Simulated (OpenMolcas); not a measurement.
## Run report: Ce³⁺, multiconfigurational calculation

- system: Ce³⁺, among 7 point charges of −0.5 e at 2.74 Å, pentagonal bipyramid (D5h), axial distortion 1.02, whose field is part of the energies.
- method: state-averaged CASSCF, active space 1 electron in the shell 4f, basis ANO-RCC-VTZP, DKH2 scalar Hamiltonian, spin-orbit coupling by RASSI with atomic mean-field integrals (OpenMolcas)

### The input
```
&GATEWAY
Coord
1

Ce 0.0 0.0 0.0
Basis=ANO-RCC-VTZP
Group=NoSym
NoMove
AngMom=0.0 0.0 0.0
AMFI
XField
7 Angstrom 0
2.740000 0.000000 0.000000 -0.500000
0.846707 2.605895 0.000000 -0.500000
-2.216707 1.610532 0.000000 -0.500000
-2.216707 -1.610532 0.000000 -0.500000
0.846707 -2.605895 0.000000 -0.500000
0.000000 0.000000 2.794800 -0.500000
0.000000 0.000000 -2.794800 -0.500000
&SEWARD
&RASSCF
FileOrb=start.orb
Symmetry=1
Spin=2
nActEl=1 0 0
Inactive=27
Ras2=7
CIRoot=7 7 1
SDav=7
CIMx=300
Iter=120 100
PrWF=0.3
OrbListing=Nothing
MaxOrb=0
>>> COPY $Project.JobIph JOB001
&RASSI
NrOfJobIphs=1 7
1 2 3 4 5 6 7
IphNames
JOB001
EJob
SpinOrbit
DIPRint=1.0
SOCoupling=1000.0
Subsets=2
Property=9
'ANGMOM' 1 'ANGMOM' 2 'ANGMOM' 3 'MLTPL  1' 1 'MLTPL  1' 2 'MLTPL  1' 3
'AMFI' 1 'AMFI' 2 'AMFI' 3
SOProperty=3
'ANGMOM' 1 'ANGMOM' 2 'ANGMOM' 3
```

The file start.orb holds starting orbitals from an earlier step. A driver script formed the levels outside the program, from RASSI's spin-orbit matrix and the active-space energies, averaged over the components of each term or state.

Hardware: 1 thread of Arm Neoverse V1, 112 GiB of memory available, shared host.

Command:
```bash
OMP_NUM_THREADS=1 MOLCAS_MEM=2252 MOLCAS_PROJECT=a pymolcas a.inp > a.log  # once for each step of the input, in one work folder
```

### The program's output (extracts)
```
--- SEWARD ---
Basis set label: CE.ANO-RCC...8S7P5D3F2G1H.

      Electronic valence basis set:
      ------------------
      Associated Effective Charge  58.000000 au
      Associated Actual Charge     58.000000 au
      Nuclear Model: Point charge

      Shell  nPrim  nBasis  Cartesian Spherical Contaminant
         s      25       8        X
         p      22       7        X
         d      15       5                 X
         f      11       3                 X
         g       4       2                 X
         h       2       1                 X
                  Relativistic Douglas-Kroll-Hess integrals:
                    - DKH order of Hamiltonian: 2
                    - DKH order of Properties : 0
                  Atomic mean-field integrals
--- RASSCF ---
Wave function specifications:
      -----------------------------

      Number of closed shell electrons          54
      Number of electrons in active shells       1
      Max number of holes in RAS1 space          0
      Max nr of electrons in RAS3 space          0
      Number of inactive orbitals               27
      Number of active orbitals                  7
      Number of secondary orbitals              70
      Spin quantum number                      0.5
      State symmetry                             1
Orbital specifications:
      -----------------------

      Symmetry species                           1
                                                 a
      Frozen orbitals                            0
      Inactive orbitals                         27
      Active orbitals                            7
      RAS1 orbitals                              0
      RAS2 orbitals                              7
      RAS3 orbitals                              0
      Secondary orbitals                        70
      Deleted orbitals                           0
      Number of basis functions                104
      Number of CSFs                             7
      Number of root(s) required                 7
      Iter CI   SX   CI       RASSCF       Energy    max ROT     max BLB   max BLB  Level Ln srch  Step   QN
          iter iter root      energy       change     param      element    value   shift minimum  type update
 Nr of preliminary CI iterations:   1
      Total energies have been shifted. Add                -8000.00 au
        1   1   10    0  -854.04422215    0.00E+00  -6.54E-02   25  38 1  9.65E-02*  0.54   0.00    SX    NO
        2   1    9    0  -854.06427479   -2.01E-02*  5.92E-03   22  55 1  2.54E-02*  0.62   0.00    SX    NO
        3   1    8    0  -854.06578794   -1.51E-03*  2.88E-03   25  38 1  1.16E-02*  0.61   0.00    SX    NO
        4   1    8    0  -854.06596681   -1.79E-04*  1.05E-03   25  38 1  4.22E-03*  0.62   0.00    SX    NO
        5   1    7    0  -854.06599241   -2.56E-05*  6.09E-04   25  38 1  1.82E-03*  0.62   1.58    LS   YES
        6   1    7    0  -854.06599641   -4.01E-06*  1.55E-04   21  54 1 -7.52E-04*  0.62   1.00    QN   YES
        7   1    6    0  -854.06599719   -7.79E-07* -5.78E-05   27  43 1  1.04E-04*  0.62   0.90    QN   YES
        8   1    5    0  -854.06599722   -3.11E-08* -2.56E-05   25  32 1 -5.26E-05   0.62   1.32    QN   YES
        9   1    5    0  -854.06599723   -5.10E-09  -1.08E-05   25  32 1 -2.00E-05   0.62   1.26    QN   YES
      Convergence after  9 iterations
       10   1    5    0  -854.06599723   -6.93E-10  -1.08E-05   27  31 1  5.66E-06   0.62   1.26    QN   YES
      Natural orbitals and occupation numbers for root  1
      sym 1:  -0.000000   1.000000   0.000000   0.000000  -0.000000  -0.000000  -0.000000
      Natural orbitals and occupation numbers for root  2
      sym 1:   0.000000   0.000000   0.000000  -0.000000  -0.000000   1.000000   0.000000
      Natural orbitals and occupation numbers for root  3
      sym 1:  -0.000000   0.000000   1.000000  -0.000000   0.000000  -0.000000  -0.000000
::    RASSCF root number  1 Total energy:  -8854.06639392
::    RASSCF root number  2 Total energy:  -8854.06639392
::    RASSCF root number  3 Total energy:  -8854.06630538
::    RASSCF root number  4 Total energy:  -8854.06630538
::    RASSCF root number  5 Total energy:  -8854.06613298
::    RASSCF root number  6 Total energy:  -8854.06522452
::    RASSCF root number  7 Total energy:  -8854.06522452
--- RASSI ---
SPIN-FREE ENERGIES:
  (Shifted by EMIN (a.u.) =      -8854.0663939187)

 SF State       Relative EMIN(au)   Rel lowest level(eV)    D:o, cm**(-1)      L_eff

     1             0.0000000000        0.0000000000              0.0000         3.0
     2             0.0000000000        0.0000000000              0.0000         3.0
     3             0.0000885423        0.0024093590             19.4328         3.0
     4             0.0000885423        0.0024093590             19.4328         3.0
     5             0.0002609394        0.0071005222             57.2696         3.0
     6             0.0011694002        0.0318210003            256.6537         3.0
     7             0.0011694002        0.0318210003            256.6537         3.0
     Dipole printing threshold changed to   1.00000000E+00

++ Dipole transition strengths (spin-free states):
   -----------------------------------------------
     for osc. strength at least  1.00000000E+00

  ( Max oscillator strength is only    6.0070699738373274E-010 )
--
Eigenvalues of complex Hamiltonian:
   -----------------------------------
  (Shifted by EMIN (a.u.) =      -8854.0663939187)

 SO State       Relative EMIN(au)   Rel lowest level(eV)    D:o, cm**(-1)     J-value

     1            -0.0062596629        0.0000000000              0.0000         2.1
     2            -0.0062596629        0.0000000000              0.0000         2.1
     3            -0.0061269576        0.0036110941             29.1254         2.5
     4            -0.0061269576        0.0036110941             29.1254         2.5
     5            -0.0053095574        0.0258536871            208.5240         1.2
     6            -0.0053095574        0.0258536871            208.5240         1.2
     7             0.0047784787        0.3003631340           2422.5921         3.2
     8             0.0047784787        0.3003631340           2422.5921         3.2
     9             0.0048979346        0.3036136948           2448.8096         2.6
    10             0.0048979346        0.3036136948           2448.8096         2.6
    11             0.0049041277        0.3037822192           2450.1688         3.5
    12             0.0049041277        0.3037822192           2450.1688         3.5
    13             0.0058924614        0.3306761477           2667.0830         1.4
    14             0.0058924614        0.3306761477           2667.0830         1.4
Weights of the five most important spin-orbit-free states for each spin-orbit state.

 SO State  Total energy (au)           Spin-free states, spin, and weights
 -------------------------------------------------------------------------------------------------------
    1        -0.006260       1 0.5  0.3588    2 0.5  0.3588    3 0.5  0.1412    4 0.5  0.1412    5 0.5  0.0000
    2        -0.006260       1 0.5  0.3588    2 0.5  0.3588    3 0.5  0.1412    4 0.5  0.1412    5 0.5  0.0000
    3        -0.006127       5 0.5  0.4209    4 0.5  0.2895    3 0.5  0.2895    1 0.5  0.0000    2 0.5  0.0000
    4        -0.006127       5 0.5  0.4209    4 0.5  0.2895    3 0.5  0.2895    1 0.5  0.0000    2 0.5  0.0000
    5        -0.005310       7 0.5  0.4140    6 0.5  0.4140    2 0.5  0.0860    1 0.5  0.0860    5 0.5  0.0000
    6        -0.005310       7 0.5  0.4140    6 0.5  0.4140    2 0.5  0.0860    1 0.5  0.0860    5 0.5  0.0000
    7         0.004778       3 0.5  0.3588    4 0.5  0.3588    1 0.5  0.1412    2 0.5  0.1412    5 0.5  0.0000
    8         0.004778       3 0.5  0.3588    4 0.5  0.3588    1 0.5  0.1412    2 0.5  0.1412    5 0.5  0.0000
    9         0.004898       2 0.5  0.4140    1 0.5  0.4140    6 0.5  0.0860    7 0.5  0.0860    5 0.5  0.0000
   10         0.004898       2 0.5  0.4140    1 0.5  0.4140    6 0.5  0.0860    7 0.5  0.0860    5 0.5  0.0000
   11         0.004904       5 0.5  0.5791    4 0.5  0.2105    3 0.5  0.2105    1 0.5  0.0000    2 0.5  0.0000
   12         0.004904       5 0.5  0.5791    4 0.5  0.2105    3 0.5  0.2105    1 0.5  0.0000    2 0.5  0.0000
```

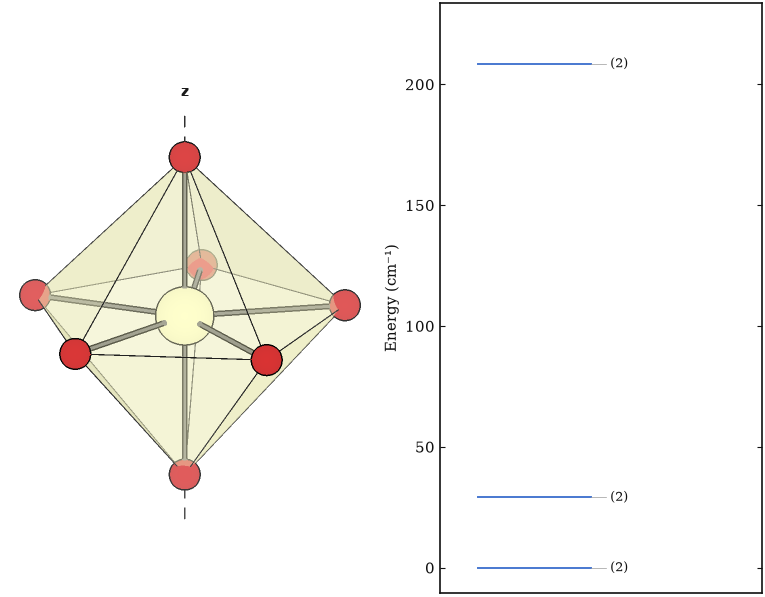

Fig. 1: Ce³⁺ (4f) among 7 point charges of −0.5 e at 2.74 Å, arranged as: pentagonal bipyramid (D5h), axial distortion 1.02, with its levels. Labels give the representation in O, Td, D4 or D3 as the site allows (double group for half-integer spin) where it could be assigned and, in brackets, the degeneracy; spin-free states, where drawn, share the zero of the spin-orbit levels. The ground level is a Kramers doublet, 100 % from states of spin multiplicity 2, effective J = 2.50, with |mJ| = 3/2 the largest share (100 %). Its principal g values are 0.00, 0.00 and 2.56, easy-axis. The next level lies at 29 cm⁻¹. The lowest J multiplet spreads over 209 cm⁻¹.

### Results in brief

- outcome: converged
- energy of the lowest spin-free term: −8854.06639 hartree
- energy of the lowest spin-orbit level: −8854.07265 hartree
- largest spread among components of a term: 0.0 cm⁻¹
- wall time: 6.9 s

### Notes

To bear in mind: point charges have no covalency.
